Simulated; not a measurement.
**C₃H₅NO: one molecule under many settings**

Aim: run C₃H₅NO under a spread of inputs, and see what each costs and gives.

Program: an electronic-structure code, Gaussian basis. Level of theory: the settings change from run to run. These are calculated values, not measurements.

**1. The relaxed structure**

The structure was relaxed beforehand with PBE0-D4 in a triple-zeta def2 set.

SMILES `OC1=CNC1`, 10 atoms, charge 0, spin multiplicity 1.

Atoms are counted from 1 here; the program's logs count them from 0.

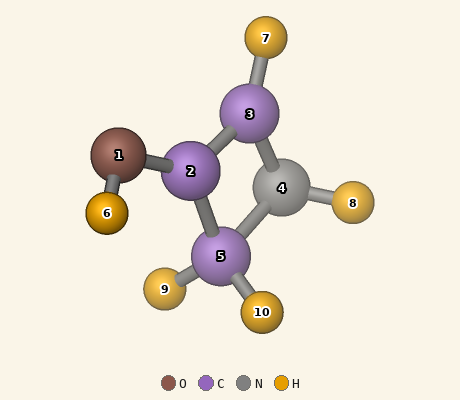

The structure; oxygen brown, carbon purple, nitrogen grey, hydrogen amber; atoms are numbered from 1 in the order of the file.

**2. B2GP-PLYP/6-31G***

Options: multiplicity 3, a point charge of 2.00 e beside it.

The input, in.yaml:

```yaml
crystal:
  periodic: [false, false, false]
  atoms:
    - {symbol: O, position_ang: [-0.914169, 1.218270, -1.354562]}
    - {symbol: C, position_ang: [-0.243807, 0.341779, -0.581565]}
    - {symbol: C, position_ang: [0.292038, -0.863631, -0.789823]}
    - {symbol: N, position_ang: [0.439545, -1.183971, 0.609060]}
    - {symbol: C, position_ang: [-0.090680, 0.180023, 0.907220]}
    - {symbol: H, position_ang: [-0.890253, 2.085866, -0.943123]}
    - {symbol: H, position_ang: [0.472382, -1.522915, -1.627459]}
    - {symbol: H, position_ang: [1.408849, -1.288350, 0.898263]}
    - {symbol: H, position_ang: [-1.020583, 0.145131, 1.480574]}
    - {symbol: H, position_ang: [0.629778, 0.836598, 1.404312]}
basis:
  gaussian: {orbitals: "6-31G*", point_charges: [{charge: 2.00, position_ang: [6.232, 0.824, -0.540]}]}
magnetization: {spin_polarized: true, initial_magnetization: 2}
hamiltonian: {xc: {name: B2GP-PLYP}}
output: {forces: true}
```

Command:

```
$ dft run in.yaml --threads 2 --pin off --events-out ev --progress --plain --max-ram 4352MiB
```

Standard output (excerpt; [...] marks lines left out):

```text
Functional definition: B2GP-PLYP
  name "B2GP-PLYP"
  cite "Karton, Tarnopolsky, Lamère, Schatz & Martin, J. Phys. Chem. A 112, 12868 (2008) doi:10.1021/jp801805p"
  cite "Becke, Phys. Rev. A 38, 3098 (1988) doi:10.1103/PhysRevA.38.3098"
  cite "Lee, Yang & Parr, Phys. Rev. B 37, 785 (1988) doi:10.1103/PhysRevB.37.785"
[...]
860 factors; integrals over basis functions are off by at most 8.1e-4 eV
[...]
mean field -6706.02689683 eV, -246.4419429503 hartree, gradient 5.0e-6 eV, S^2 2.013570; 0 other end points of the search recorded, 0 dependent functions left out
5 core orbitals not correlated: weight in the atoms' cores, before any rotation towards them, 1.000 or more for the frozen orbitals, at most 0.000 for the correlated occupied ones
reference -6706.02698243 eV, -246.4419460959 hartree; 15, 13 occupied and 65, 67 virtual orbitals, 860 factors
second order -21.57762072 eV of doubles, -0.00000000 eV of singles
[...]
Total energy: -6713.79492589 eV, -246.7274127527 hartree
Atom 0 at    -0.914169     1.218270    -1.354562 Å, force    -0.289699    -0.534797    -0.766221 eV/Å
Atom 1 at    -0.243807     0.341779    -0.581565 Å, force    -2.462642     8.384130     2.931783 eV/Å
Atom 2 at     0.292038    -0.863631    -0.789823 Å, force     4.037200    -9.178934    -2.217907 eV/Å
Atom 3 at     0.439545    -1.183971     0.609060 Å, force     0.161582     0.785452    -1.436249 eV/Å
Atom 4 at    -0.090680     0.180023     0.907220 Å, force    -0.957601     0.589602     0.222093 eV/Å
Atom 5 at    -0.890253     2.085866    -0.943123 Å, force    -0.214195     0.252003     0.233755 eV/Å
Atom 6 at     0.472382    -1.522915    -1.627459 Å, force    -0.217090    -0.063012     0.189156 eV/Å
Atom 7 at     1.408849    -1.288350     0.898263 Å, force    -0.167208    -0.512356     0.213162 eV/Å
Atom 8 at    -1.020583     0.145131     1.480574 Å, force     0.049666     0.051750     0.356957 eV/Å
Atom 9 at     0.629778     0.836598     1.404312 Å, force     0.065041     0.236495     0.315900 eV/Å
Dipole moment:     0.052399     0.392808     0.235169 e Å
```

Wall time 8 s (2 threads of Arm Neoverse V2, shared host).

Largest force 10.270 eV/Å, dipole 2.21 D, ⟨S²⟩ 2.014.

**3. B2GP-PLYP/aug-cc-pVTZ**

Options: atoms shaken by 0.03 Å, the search for lower states set to off.

The input, in.yaml:

```yaml
crystal:
  periodic: [false, false, false]
  atoms:
    - {symbol: O, position_ang: [-0.938621, 1.215766, -1.338746]}
    - {symbol: C, position_ang: [-0.280544, 0.360118, -0.568355]}
    - {symbol: C, position_ang: [0.288584, -0.910103, -0.777659]}
    - {symbol: N, position_ang: [0.467544, -1.254114, 0.606424]}
    - {symbol: C, position_ang: [-0.057389, 0.174049, 0.894064]}
    - {symbol: H, position_ang: [-0.898553, 2.089189, -0.920163]}
    - {symbol: H, position_ang: [0.490945, -1.489788, -1.656212]}
    - {symbol: H, position_ang: [1.439779, -1.301162, 0.856959]}
    - {symbol: H, position_ang: [-0.995962, 0.190895, 1.442935]}
    - {symbol: H, position_ang: [0.579160, 0.864537, 1.428184]}
basis:
  gaussian: {orbitals: aug-cc-pVTZ}
hamiltonian: {xc: {name: B2GP-PLYP}}
scf: {lower_state_search: off}
output: {forces: true}
```

Same command.

Standard output (excerpt; [...] marks lines left out):

```text
Functional definition: B2GP-PLYP
  name "B2GP-PLYP"
  cite "Karton, Tarnopolsky, Lamère, Schatz & Martin, J. Phys. Chem. A 112, 12868 (2008) doi:10.1021/jp801805p"
  cite "Becke, Phys. Rev. A 38, 3098 (1988) doi:10.1103/PhysRevA.38.3098"
  cite "Lee, Yang & Parr, Phys. Rev. B 37, 785 (1988) doi:10.1103/PhysRevB.37.785"
[...]
1999 factors; integrals over basis functions are off by at most 9.8e-4 eV
[...]
mean field -6712.31271958 eV, -246.6729426758 hartree, gradient 2.0e-6 eV, S^2 0.000000; 0 other end points of the search recorded, 0 dependent functions left out
5 core orbitals not correlated: weight in the atoms' cores, before any rotation towards them, 1.000 or more for the frozen orbitals, at most 0.000 for the correlated occupied ones
reference -6712.31286219 eV, -246.6729479163 hartree; 14, 14 occupied and 326, 326 virtual orbitals, 1999 factors
[...]
Atom 1 at    -0.280544     0.360118    -0.568355 Å, force     2.579675    -4.335983    -0.191765 eV/Å
Atom 2 at     0.288584    -0.910103    -0.777659 Å, force    -1.334716     3.000683    -0.571855 eV/Å
Atom 3 at     0.467544    -1.254114     0.606424 Å, force    -0.703022     1.723973     0.180173 eV/Å
Atom 4 at    -0.057389     0.174049     0.894064 Å, force    -1.048360    -0.185257     0.647311 eV/Å
Atom 5 at    -0.898553     2.089189    -0.920163 Å, force    -0.141798    -0.311338    -0.340558 eV/Å
Atom 6 at     0.490945    -1.489788    -1.656212 Å, force    -0.014033    -0.402899     0.005152 eV/Å
Atom 7 at     1.439779    -1.301162     0.856959 Å, force     0.463715    -0.140653     0.153410 eV/Å
Atom 8 at    -0.995962     0.190895     1.442935 Å, force    -0.108440    -0.488719     0.220787 eV/Å
Atom 9 at     0.579160     0.864537     1.428184 Å, force     0.733331    -0.089515    -0.079617 eV/Å
Dipole moment:     0.203149     0.471352     0.199026 e Å
Checks for a lower state left out: starts, cluster_reference, orbital_swaps, neighbouring_geometries, increment
```

It took 61 s on 2 threads of Arm Neoverse V2, shared host; peak memory 1.6 GiB.

Largest force 5.049 eV/Å, dipole 2.64 D.

**4. BHLYP/pcseg-2**

Options: atoms shaken by 0.08 Å, the search for lower states set to full.

The input, in.yaml:

```yaml
crystal:
  periodic: [false, false, false]
  atoms:
    - {symbol: O, position_ang: [-0.796874, 1.240747, -1.384042]}
    - {symbol: C, position_ang: [-0.285299, 0.298696, -0.661403]}
    - {symbol: C, position_ang: [0.296418, -0.886647, -0.802077]}
    - {symbol: N, position_ang: [0.472992, -1.226544, 0.529300]}
    - {symbol: C, position_ang: [0.065133, 0.138865, 0.756401]}
    - {symbol: H, position_ang: [-0.981132, 2.093633, -1.020927]}
    - {symbol: H, position_ang: [0.349455, -1.666112, -1.578034]}
    - {symbol: H, position_ang: [1.408514, -1.286507, 0.837979]}
    - {symbol: H, position_ang: [-1.192831, 0.212534, 1.445343]}
    - {symbol: H, position_ang: [0.605037, 0.705860, 1.501313]}
basis:
  gaussian: {orbitals: pcseg-2}
hamiltonian: {xc: {name: BHLYP}}
scf: {lower_state_search: full}
```

The command is unchanged.

Standard output:

```text
Functional definition: BHLYP
  name "BHLYP"
  cite "Becke, J. Chem. Phys. 98, 1372 (1993) doi:10.1063/1.464304"
  cite "Becke, Phys. Rev. A 38, 3098 (1988) doi:10.1103/PhysRevA.38.3098"
  cite "Lee, Yang & Parr, Phys. Rev. B 37, 785 (1988) doi:10.1103/PhysRevB.37.785"
  parameter a = 0.5
  exchange = (1 - a)*b88_x + a*exact_x
  correlation = lyp_c
1148 factors; their error is unknown
mean field evaluation 1: about -6716.6915 eV, gradient 5.8e1 eV
mean field evaluation 2: about -6716.5071 eV, gradient 5.9e1 eV
mean field evaluation 4: about -6723.8540 eV, gradient 3.7e0 eV
mean field evaluation 8: about -6723.8800 eV, gradient 3.5e-2 eV
mean field evaluation 16: about -6723.9419 eV, gradient 1.7e-4 eV
mean field -6723.94188249 eV, -247.1003065299 hartree, gradient 3.7e-5 eV, S^2 0.000000; 0 other end points of the search recorded, 0 dependent functions left out
reference -6723.94206795 eV, -247.1003133456 hartree; 19, 19 occupied and 201, 201 virtual orbitals, 1148 factors
Total energy: -6723.94206795 eV, -247.1003133456 hartree
```

It took 3.2 s on 2 threads of Arm Neoverse V2, shared host.

**5. LC-wPBE/STO-3G**

Options: unrestricted orbitals, coordinates scaled by 0.96, relativity set to none.

The input, in.yaml:

```yaml
crystal:
  periodic: [false, false, false]
  atoms:
    - {symbol: O, position_ang: [-0.877602, 1.169540, -1.300379]}
    - {symbol: C, position_ang: [-0.234055, 0.328108, -0.558303]}
    - {symbol: C, position_ang: [0.280357, -0.829086, -0.758230]}
    - {symbol: N, position_ang: [0.421963, -1.136612, 0.584698]}
    - {symbol: C, position_ang: [-0.087053, 0.172822, 0.870931]}
    - {symbol: H, position_ang: [-0.854642, 2.002431, -0.905398]}
    - {symbol: H, position_ang: [0.453487, -1.461998, -1.562361]}
    - {symbol: H, position_ang: [1.352495, -1.236816, 0.862333]}
    - {symbol: H, position_ang: [-0.979759, 0.139325, 1.421351]}
    - {symbol: H, position_ang: [0.604587, 0.803134, 1.348140]}
basis:
  gaussian: {orbitals: STO-3G}
magnetization: {spin_polarized: true, initial_magnetization: 0}
hamiltonian: {xc: {name: LC-wPBE}, pseudopotentials: {relativity: none}}
output: {forces: true}
```

Same command.

Standard output (excerpt; [...] marks lines left out):

```text
Functional definition: LC-wPBE
  name "LC-wPBE"
  cite "Vydrov & Scuseria, J. Chem. Phys. 125, 234109 (2006) doi:10.1063/1.2409292"
  cite "Heyd & Scuseria, J. Chem. Phys. 120, 7274 (2004) doi:10.1063/1.1668634"
  cite "Ernzerhof & Perdew, J. Chem. Phys. 109, 3313 (1998) doi:10.1063/1.476928"
  cite "Perdew, Burke & Ernzerhof, Phys. Rev. Lett. 77, 3865 (1996) doi:10.1103/PhysRevLett.77.3865"
  parent pbe
[...]
426 factors; integrals over basis functions are off by at most 5.2e-5 eV
182 factors; integrals over basis functions are off by at most 1.9e-6 eV
[...]
mean field -6634.55593000 eV, -243.8154333638 hartree, gradient 2.0e-5 eV, S^2 0.000000; 0 other end points of the search recorded, 0 dependent functions left out
[...]
reference -6634.55593000 eV, -243.8154333640 hartree; 19, 19 occupied and 11, 11 virtual orbitals, 426 factors
Total energy: -6634.55593000 eV, -243.8154333640 hartree
Atom 0 at    -0.877602     1.169540    -1.300379 Å, force    -2.955966    -1.669364    -6.091873 eV/Å
Atom 1 at    -0.234055     0.328108    -0.558303 Å, force    -0.089889     1.852500    -0.154053 eV/Å
Atom 2 at     0.280357    -0.829086    -0.758230 Å, force     1.270107    -2.650720    -3.242603 eV/Å
Atom 3 at     0.421963    -1.136612     0.584698 Å, force    -1.960393    -3.917994     2.235363 eV/Å
Atom 4 at    -0.087053     0.172822     0.870931 Å, force    -0.341532     1.583200     2.626012 eV/Å
Atom 5 at    -0.854642     2.002431    -0.905398 Å, force     0.145468     5.399010     2.737983 eV/Å
Atom 6 at     0.453487    -1.461998    -1.562361 Å, force     0.451136    -1.499373    -1.993278 eV/Å
Atom 7 at     1.352495    -1.236816     0.862333 Å, force     4.081824    -0.658334     1.383262 eV/Å
Atom 8 at    -0.979759     0.139325     1.421351 Å, force    -2.085671     0.089423     1.336624 eV/Å
Atom 9 at     0.604587     0.803134     1.348140 Å, force     1.484916     1.471652     1.162563 eV/Å
Dipole moment:     0.208524     0.472085     0.196769 e Å
```

Wall time 1.3 s (2 threads of Arm Neoverse V2, shared host).

Largest force 6.974 eV/Å, dipole 2.65 D, ⟨S²⟩ 0.000.

[end of part 1 of 2]
